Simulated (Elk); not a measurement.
# Does EuCd2P2 carry moments in Elk?, part 2 of 2

Wanted: the moments of EuCd2P2 and the energy gained by spin polarisation.

Elk 11.2.3 (patched build); PBE; all-electron APW+lo, Dirac cores, scalar-relativistic bands.

So far. Step 2 (Order 1, typed as ferro +): After 23 cycles the largest moment stands at 6.83 μB.

**3. Run 2 (no spin polarisation)**

This run holds no moments, which gives a state to set the others against.

elk.in reads:

```
tasks
  0

xctype
  20

epsengy
  1e-05

maxscl
  100

rgkmax
  7.0

nempty
  12

swidth
  0.003

lmaxi
  3

sppath
  './'

avec
  8.20089841623 0.00000000000 0.00000000000
  -4.10044920812 7.10218636227 0.00000000000
  0.00000000000 0.00000000000 13.47869253067

atoms
  3
  'Eu.in'
  1
  0.0000000000 0.0000000000 0.0000000000   0.000000 0.000000 0.000000
  'Cd.in'
  2
  0.6666666700 0.3333333300 0.3615911800   0.000000 0.000000 0.000000
  0.3333333300 0.6666666700 0.6384088200   0.000000 0.000000 0.000000
  'P.in'
  2
  0.6666666700 0.3333333300 0.7529723400   0.000000 0.000000 0.000000
  0.3333333300 0.6666666700 0.2470276600   0.000000 0.000000 0.000000

ngridk
  6 6 6
```

On the command line:

```bash
$ OMP_NUM_THREADS=2 elk
```

Numbers of over 12 decimals in the logs are rounded to 6 here.

Output:

```text
Warning(gndstate): core states of species 2 leak from the muffin-tin :   0.2433928031E-03
Warning(gndstate): core states of species 3 leak from the muffin-tin :   0.3090364757E-03

--- INFO.OUT ---
┌─────────────────────────┐
│ Elk code version 11.2.3 │
└─────────────────────────┘

All units are atomic (Hartree, Bohr, etc.)

┌─────────────────────────────────────────────────┐
│ Ground-state run starting from atomic densities │
└─────────────────────────────────────────────────┘

Lattice vectors :
   8.200898416       0.000000000       0.000000000
  -4.100449208       7.102186362       0.000000000
   0.000000000       0.000000000       13.47869253

Species : 1 (Eu)
 parameters loaded from : Eu.in
 name : europium
 nuclear charge    :   -63.00000000
 electronic charge :    63.00000000
 atomic mass :    277013.4259
 muffin-tin radius :    2.800000000
 number of radial points in muffin-tin :   1393
 inner part over the whole radius :   0.9899008687E-02
 number on inner part of muffin-tin    :    997
 approximate nuclear radius :   0.9548609764E-04
 number of mesh points to nuclear radius :    510
 atomic positions (lattice), magnetic fields (Cartesian) :
  1 :   0.00000000  0.00000000  0.00000000    0.00000000  0.00000000  0.00000000

Species : 2 (Cd)
 parameters loaded from : Cd.in
 name : cadmium
 nuclear charge    :   -48.00000000
 electronic charge :    48.00000000
 atomic mass :    204912.7176
 muffin-tin radius :    2.600000000
 number of radial points in muffin-tin :   1193
 inner part over the whole radius :   0.9972693929E-02
 number on inner part of muffin-tin    :    850
 approximate nuclear radius :   0.8708852602E-04
 number of mesh points to nuclear radius :    426
 atomic positions (lattice), magnetic fields (Cartesian) :
  1 :  -0.33333333  0.33333333  0.36159118    0.00000000  0.00000000  0.00000000
  2 :   0.33333333 -0.33333333 -0.36159118    0.00000000  0.00000000  0.00000000

Species : 3 (P)
 parameters loaded from : P.in
 name : phosphorus
 nuclear charge    :   -15.00000000
 electronic charge :    15.00000000
 atomic mass :    56461.71230
 muffin-tin radius :    2.200000000
 number of radial points in muffin-tin :    793
 inner part over the whole radius :   0.9987340520E-02
 number on inner part of muffin-tin    :    554
 approximate nuclear radius :   0.6081821256E-04
 number of mesh points to nuclear radius :    248
 atomic positions (lattice), magnetic fields (Cartesian) :
  1 :  -0.33333333  0.33333333 -0.24702766    0.00000000  0.00000000  0.00000000
  2 :   0.33333333 -0.33333333  0.24702766    0.00000000  0.00000000  0.00000000

Total number of atoms per unit cell :    5
Total muffin-tin volume :    328.4011521
 ratio of muffin-tin to unit cell volume :   0.4183149723

Spin treatment :
 spin-unpolarised

Number of Bravais lattice symmetries :   24
Number of crystal symmetries         :   12
Crystal has inversion symmetry
Real symmetric eigensolver will be used

k-point grid :      6     6     6
k-point offset :    0.000000000       0.000000000       0.000000000
k-point set is reduced with full crystal symmetry group
Total number of k-points :       34

Muffin-tin radius times maximum |G+k| :    7.000000000
 using average radius
Maximum |G+k| for APW functions       :    2.822580645
Maximum (1/2)|G+k|²                   :    3.983480749
Maximum |G| for potential and density :    12.00000000
Constant for pseudocharge density :    8
 order of it for each species :   15  15  15
 order of it for pair densities of each species (exact exchange by exxq0 0: 15) :   12  11   6
Radial integration step length :    1

G-vector grid sizes :     32    32    54
Number of G-vectors :    22959

Maximum angular momentum used for
 APW functions            :    8
 outer part of muffin-tin :    6
 inner part of muffin-tin :    3

Number of empty states         :     60
Total number of valence states :     92
Total number of core states    :    126

Third-order local-orbitals added for an l without core states : T
Total number of local-orbitals :     78

Exchange-correlation functional :     20     0     0
 Perdew-Burke-Ernzerhof, Phys. Rev. Lett. 77, 3865 (1996)
 gradient requirement :    1
 generalised gradient approximation (GGA)

Smearing type :    3
 Fermi-Dirac
Smearing width :   0.3000000000E-02
Effective electronic temperature (K) :    947.3250744

Mixing type :    3
 Broyden mixing, J. Phys. A: Math. Gen. 17, L317 (1984)

Kohn-Sham potential initialised from atomic data

┌──────────────────────────────┐
│ Self-consistent loop started │
└──────────────────────────────┘

┌─────────────────┐
│ Loop number : 1 │
└─────────────────┘

Energies :
 Fermi                       :     0.201652
 sum of occupied eigenvalues :     -13791.876033598
 electron kinetic            :      24129.874652359
 core electron kinetic       :      23651.036980255
 Coulomb                     :     -46255.557125080
 Coulomb potential           :     -37377.421989767
 nuclear-nuclear             :     -2174.9700568355
 electron-nuclear            :     -50828.040690395
 Hartree                     :      6747.4536221506
 Madelung                    :     -27566.846130197
 xc potential                :     -544.32869619046
 exchange                    :     -582.59802583910
 correlation                 :     -9.859143
 electron entropic           :    -0.82693021580613E-02
 total energy                :     -22718.147910372

Density of states at Fermi energy :    267.4767279
 (states/Hartree/unit cell)

Estimated indirect band gap :   0.6149601075E-03
 from k-point 11 to k-point 19
Estimated direct band gap   :   0.1974774354E-02
 at k-point 19

Charges :
 core                        :    126.0000000
 valence                     :    63.00000000
 interstitial                :    10.47584608
 muffin-tins (core leakage)
  species : 1 (Eu)
   atom 1                    :    56.58939871     (  0.1909653266E-04)
  species : 2 (Cd)
   atom 1                    :    46.88400984     (  0.2569529798E-03)
   atom 2                    :    46.88400984     (  0.2569529798E-03)
  species : 3 (P)
   atom 1                    :    14.08336777     (  0.3069568091E-03)
   atom 2                    :    14.08336777     (  0.3069568091E-03)
 total in muffin-tins        :    178.5241539
 total calculated charge     :    188.9977431
 total charge                :    189.0000000
 error                       :   0.2256913978E-02

[... earlier loops left out ...]

┌──────────────────┐
│ Loop number : 27 │
└──────────────────┘

Energies :
 Fermi                       :     0.242582
 sum of occupied eigenvalues :     -13781.520374534
 electron kinetic            :      24221.157755005
 core electron kinetic       :      23648.995192211
 Coulomb                     :     -46350.493368440
 Coulomb potential           :     -37220.910714620
 nuclear-nuclear             :     -2174.9700568355
 electron-nuclear            :     -51174.733171701
 Hartree                     :      6999.2098600967
 Madelung                    :     -27740.038011130
 xc potential                :     -781.76741491901
 exchange                    :     -589.27856128396
 correlation                 :     -9.935963
 electron entropic           :    -0.27012746637304E-01
 total energy                :     -22728.577150197

Density of states at Fermi energy :    1050.512115
 (states/Hartree/unit cell)

Estimated indirect band gap :   0.1409124535E-04
 from k-point 21 to k-point 15
Estimated direct band gap   :   0.2896286447E-03
 at k-point 5

Charges :
 core                        :    126.0000000
 valence                     :    63.00000000
 interstitial                :    8.002512600
 muffin-tins (core leakage)
  species : 1 (Eu)
   atom 1                    :    61.01303154     (  0.1679401950E-04)
  species : 2 (Cd)
   atom 1                    :    46.68482786     (  0.2433928031E-03)
   atom 2                    :    46.68482786     (  0.2433928031E-03)
  species : 3 (P)
   atom 1                    :    13.30740007     (  0.3090364757E-03)
   atom 2                    :    13.30740007     (  0.3090364757E-03)
 total in muffin-tins        :    180.9974874
 total calculated charge     :    188.9983086
 total charge                :    189.0000000
 error                       :   0.1691400872E-02

┌──────────────────────────────┐
│ Self-consistent loop stopped │
└──────────────────────────────┘

Warning : core states of species 2 leak from the muffin-tin :   0.2433928031E-03

Warning : core states of species 3 leak from the muffin-tin :   0.3090364757E-03

Wrote STATE.OUT
```

Run time: 2.5 min. Hardware: 2 threads of Arm Neoverse N1, shared host; peak memory 0.18 GiB.

Read from the output:

```yaml
density_of_states_at_the_fermi_level: 38.61 states/eV/cell
final_state: non-magnetic (no spin polarisation)
```

It lies 6893 meV a seeded atom over the first start.

**4. Another try**

A slip in the input shows what the program catches and what it lets pass.

elk.in reads:

```
tasks
  0

xctype
  20

reducebf
  0.6

epsengy
  1e-05

maxscl
  60

rgkmax
  7.0

nempty
  12

swidth
  0.003

lmaxi
  3

spinpol
  .true.

sppath
  './'

avec
  8.20089841623 0.00000000000 0.00000000000
  -4.10044920812 7.10218636227 0.00000000000
  0.00000000000 0.00000000000 13.47869253067

atoms
  3
  'Eu.in'
  1
  0.0000000000 0.0000000000 0.0000000000   0.000000 0.000000 -0.375000
  'Cd.in'
  2
  0.6666666700 0.3333333300 0.3615911800   0.000000 0.000000 0.000000
  0.3333333300 0.6666666700 0.6384088200   0.000000 0.000000 0.000000
  'P.in'
  2
  0.6666666700 0.3333333300 0.7529723400   0.000000 0.000000 0.000000
  0.3333333300 0.6666666700 0.2470276600   0.000000 0.000000 0.000000

ngridk
  0 0 0
```

On the command line:

```bash
$ OMP_NUM_THREADS=2 elk
```

Output:

```text
┌─────────────────────────────────┐
│ Elk code version 11.2.3 started │
└─────────────────────────────────┘

Error(readinput): invalid ngridk : 0 0 0
```

It took 0.02 s on 2 threads; peak memory 0.05 GiB.

The program refused the input before any cycle.

The program's message: “Error(readinput): invalid ngridk : 0 0 0”

The fault put into the input: a mesh of zeros.

Each count of the mesh must be at least 1.

**5. Energies of the orders**

These are free energies at a smearing of 0.0816 eV, so its entropy term is in the differences. They are divided by the number of seeded atoms, so that cells of unlike size compare.

Orders:

| start | final state | typed order kept | energy over the lowest (meV a seeded atom) | largest sphere moment (μB) | net moment (μB a primitive cell) | DOS at the Fermi level (states/eV a primitive cell) | mesh matched | CPU time (s) |
| --- | --- | --- | --- | --- | --- | --- | --- | --- |
| ferro + | ferromagnetic | yes | 0 | 6.829 | 6.97 | 0.9908 | yes | 2374 |
| no spin polarisation | non-magnetic | - | 6893 | 0 | 0 | 38.61 | yes | 296.1 |

**6. Spin–orbit coupling**

Orbital moments arise only with spin–orbit coupling, and measured moments hold them.

The run goes on from the saved lowest state, with the moments along the z axis of the cell.

elk.in, as its differences from that of step 4:

```diff
@@ -1,3 +1,4 @@
 tasks
-  0
+  1
+  15
 
@@ -13,3 +14,3 @@
 maxscl
-  60
+  100
 
@@ -30,2 +31,8 @@
 
+spinorb
+  .true.
+
+cmagz
+  .true.
+
 sppath
@@ -42,3 +49,3 @@
   1
-  0.0000000000 0.0000000000 0.0000000000   0.000000 0.000000 -0.375000
+  0.0000000000 0.0000000000 0.0000000000   0.000000 0.000000 -0.000375
   'Cd.in'
@@ -53,2 +60,2 @@
 ngridk
-  0 0 0
+  6 6 6
```

On the command line:

```bash
$ OMP_NUM_THREADS=2 elk
```

Output:

```text
Warning(gndstate): core states of species 2 leak from the muffin-tin :   0.2432487071E-03
Warning(gndstate): core states of species 3 leak from the muffin-tin :   0.3097375928E-03
Warning(chksvso): spin-orbit splittings by the second variation are low [figures from our tests cut]: local-orbitals by j (lorbdm 7 and 8, zora) mend levels alone

--- INFO.OUT ---
┌─────────────────────────┐
│ Elk code version 11.2.3 │
└─────────────────────────┘

All units are atomic (Hartree, Bohr, etc.)

┌──────────────────────────────────────────┐
│ Ground-state run resuming from STATE.OUT │
└──────────────────────────────────────────┘

Lattice vectors :
   8.200898416       0.000000000       0.000000000
  -4.100449208       7.102186362       0.000000000
   0.000000000       0.000000000       13.47869253

Species : 1 (Eu)
 parameters loaded from : Eu.in
 name : europium
 nuclear charge    :   -63.00000000
 electronic charge :    63.00000000
 atomic mass :    277013.4259
 muffin-tin radius :    2.800000000
 number of radial points in muffin-tin :   1393
 inner part over the whole radius :   0.9899008687E-02
 number on inner part of muffin-tin    :    997
 approximate nuclear radius :   0.9548609764E-04
 number of mesh points to nuclear radius :    510
 atomic positions (lattice), magnetic fields (Cartesian) :
  1 :   0.00000000  0.00000000  0.00000000    0.00000000  0.00000000  0.00000000

Species : 2 (Cd)
 parameters loaded from : Cd.in
 name : cadmium
 nuclear charge    :   -48.00000000
 electronic charge :    48.00000000
 atomic mass :    204912.7176
 muffin-tin radius :    2.600000000
 number of radial points in muffin-tin :   1193
 inner part over the whole radius :   0.9972693929E-02
 number on inner part of muffin-tin    :    850
 approximate nuclear radius :   0.8708852602E-04
 number of mesh points to nuclear radius :    426
 atomic positions (lattice), magnetic fields (Cartesian) :
  1 :  -0.33333333  0.33333333  0.36159118    0.00000000  0.00000000  0.00000000
  2 :   0.33333333 -0.33333333 -0.36159118    0.00000000  0.00000000  0.00000000

Species : 3 (P)
 parameters loaded from : P.in
 name : phosphorus
 nuclear charge    :   -15.00000000
 electronic charge :    15.00000000
 atomic mass :    56461.71230
 muffin-tin radius :    2.200000000
 number of radial points in muffin-tin :    793
 inner part over the whole radius :   0.9987340520E-02
 number on inner part of muffin-tin    :    554
 approximate nuclear radius :   0.6081821256E-04
 number of mesh points to nuclear radius :    248
 atomic positions (lattice), magnetic fields (Cartesian) :
  1 :  -0.33333333  0.33333333 -0.24702766    0.00000000  0.00000000  0.00000000
  2 :   0.33333333 -0.33333333  0.24702766    0.00000000  0.00000000  0.00000000

Total number of atoms per unit cell :    5
Total muffin-tin volume :    328.4011521
 ratio of muffin-tin to unit cell volume :   0.4183149723

Spin treatment :
 spin-polarised
 spin-orbit coupling
 global magnetic field (Cartesian) :    0.000000000       0.000000000       0.000000000
 collinear magnetisation in z-direction

Number of Bravais lattice symmetries :   24
Number of crystal symmetries         :    6
Crystal has inversion symmetry
Real symmetric eigensolver will be used

k-point grid :      6     6     6
k-point offset :    0.000000000       0.000000000       0.000000000
k-point set is reduced with full crystal symmetry group
Total number of k-points :       44

Muffin-tin radius times maximum |G+k| :    7.000000000
 using average radius
Maximum |G+k| for APW functions       :    2.822580645
Maximum (1/2)|G+k|²                   :    3.983480749
Maximum |G| for potential and density :    12.00000000
Constant for pseudocharge density :    8
 order of it for each species :   15  15  15
 order of it for pair densities of each species (exact exchange by exxq0 0: 15) :   12  11   6
Radial integration step length :    1

G-vector grid sizes :     32    32    54
Number of G-vectors :    22959

Maximum angular momentum used for
 APW functions            :    8
 outer part of muffin-tin :    6
 inner part of muffin-tin :    3

Number of empty states         :     60
Total number of valence states :    184
Total number of core states    :    126

Third-order local-orbitals added for an l without core states : T
Total number of local-orbitals :     78

Exchange-correlation functional :     20     0     0
 Perdew-Burke-Ernzerhof, Phys. Rev. Lett. 77, 3865 (1996)
 gradient requirement :    1
 generalised gradient approximation (GGA)

Smearing type :    3
 Fermi-Dirac
Smearing width :   0.3000000000E-02
Effective electronic temperature (K) :    947.3250744

Mixing type :    3
 Broyden mixing, J. Phys. A: Math. Gen. 17, L317 (1984)

Potential read in from STATE.OUT

┌──────────────────────────────┐
│ Self-consistent loop started │
└──────────────────────────────┘

[... earlier loops left out ...]

┌──────────────────┐
│ Loop number : 15 │
└──────────────────┘

Energies :
 Fermi                       :     0.238926
 sum of occupied eigenvalues :     -13778.054083678
 electron kinetic            :      24221.348911363
 core electron kinetic       :      23648.174615296
 Coulomb                     :     -46350.581212069
 Coulomb potential           :     -37217.099489060
 nuclear-nuclear             :     -2174.9700568355
 electron-nuclear            :     -51178.702689142
 Hartree                     :      7003.0915339086
 Madelung                    :     -27742.031467539
 xc potential                :     -781.71431447577
 xc effective B-field        :    -0.589191
 external B-field            :      0.000000
 exchange                    :     -589.70486930272
 correlation                 :     -9.909616
 electron entropic           :    -0.12072134407869E-02
 total energy                :     -22728.847993713
 (external B-field energy excluded from total)

Density of states at Fermi energy :    31.95410599
 (states/Hartree/unit cell)

Estimated indirect band gap :   0.3760248232E-04
 from k-point 23 to k-point 1
Estimated direct band gap   :   0.2926665769E-02
 at k-point 1

Charges :
 core                        :    126.0000000
 valence                     :    63.00000000
 interstitial                :    7.902236643
 muffin-tins (core leakage)
  species : 1 (Eu)
   atom 1                    :    61.09461814     (  0.1820588009E-04)
  species : 2 (Cd)
   atom 1                    :    46.68452185     (  0.2432487071E-03)
   atom 2                    :    46.68452185     (  0.2432487071E-03)
  species : 3 (P)
   atom 1                    :    13.31705076     (  0.3097375928E-03)
   atom 2                    :    13.31705076     (  0.3097375928E-03)
 total in muffin-tins        :    181.0977634
 total calculated charge     :    188.9983167
 total charge                :    189.0000000
 error                       :   0.1683257694E-02

Moments :
 interstitial                :   0.1895246997
 muffin-tins
  species : 1 (Eu)
   atom 1                    :    6.783360372
  species : 2 (Cd)
   atom 1                    :   0.1938893437E-02
   atom 2                    :   0.1938893437E-02
  species : 3 (P)
   atom 1                    :  -0.2585827579E-01
   atom 2                    :  -0.2585827579E-01
 total in muffin-tins        :    6.735521608
 total moment                :    6.925046307

┌──────────────────────────────┐
│ Self-consistent loop stopped │
└──────────────────────────────┘

Warning : core states of species 2 leak from the muffin-tin :   0.2432487071E-03

Warning : core states of species 3 leak from the muffin-tin :   0.3097375928E-03

Wrote STATE.OUT
```

It took 24 min on 2 threads; peak memory 0.37 GiB; 47 min of CPU time.

Spin moment in the muffin-tin sphere by atom:

| atom | spin moment in the muffin-tin sphere (μB) |
| --- | --- |
| Eu1 | 6.78 |
| Cd2 | 0.00 |
| Cd3 | 0.00 |
| P4 | -0.03 |
| P5 | -0.03 |

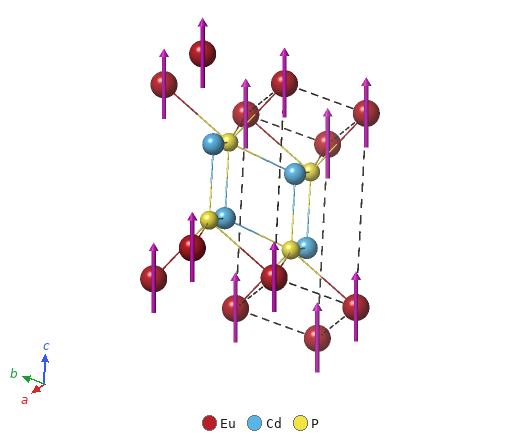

Spin moment in the muffin-tin sphere as arrows, the longest 6.78 μB. Up and down stand for the sign. Arrows give size and sign along the axis of quantisation, drawn up and down the page. Bonds to atoms that aren't drawn are left out. 1×2×1 cells are drawn. Some periodic images of atoms are drawn too.

This step gave:

| Item | Value |
| --- | --- |
| density of states at the Fermi level | 1.174 states/eV/cell |
| moment between the spheres | 0.1895 μB |
| magnetization | 6.925 μB |
| final state | ferromagnetic |

Orbital moment <L> in the sphere by atom:

| atom | x (μB) | y (μB) | z (μB) | size |
| --- | --- | --- | --- | --- |
| Eu1 | 0.000 | 0.000 | -0.184 | 0.184 |
| Cd2 | 0.000 | 0.000 | 0.000 | 0.000 |
| Cd3 | 0.000 | 0.000 | 0.000 | 0.000 |
| P4 | 0.000 | 0.000 | 0.001 | 0.001 |
| P5 | 0.000 | 0.000 | 0.001 | 0.001 |

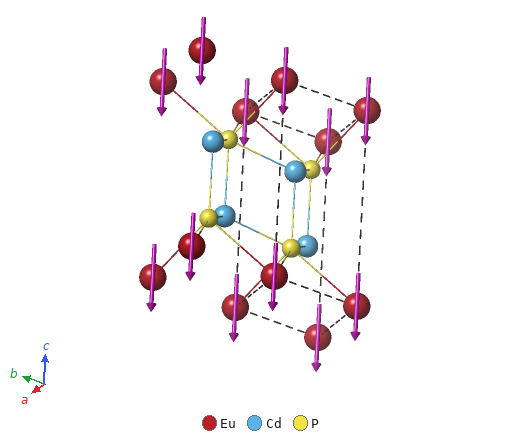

Orbital moment <L> in the sphere as arrows, the longest 0.184 μB. Bonds to atoms that aren't drawn are left out. 1×2×1 cells are drawn. Some periodic images of atoms are drawn too.

**7. Summary of results**

* lower run: with moments
* largest site moment: 6.83 μB
* energy gained by spin polarisation: 6893 meV a seeded atom
* with spin–orbit coupling: largest spin moment and its orbital moment: 6.78 and -0.184 μB

**Reading.** The crystal holds moments, up to 6.83 μB, and gains 6893 meV a seeded atom by them. The shell is near half filling, so the orbital moment is small beside the spin. A half-filled f shell should have none: without a U, f states near the Fermi level give this artefact. No antiferromagnetic order was tried, so the session says nothing on how the moments order. The f shell is half filled, so the spin-only picture is fair. Without a U the functional spreads the 4f electrons too much, so the state and its energies are unreliable.

[Logs and program files are shortened in this print: banners, set-up blocks, solver, clock and traceback lines can be left out without a mark of their own.]

[Logs are printed without paths, hosts, clocks, repeated set-up lines and the standing remarks that a program may print on its own settings, such as how far it seeks lower states.]

[Hosts, paths, dates, database ids (printed as entryN), source tags and the programs' standing remarks are cut or masked in the printed files.]

[Where a cell is said to come from a database of computed structures, the database is the Materials Project.]
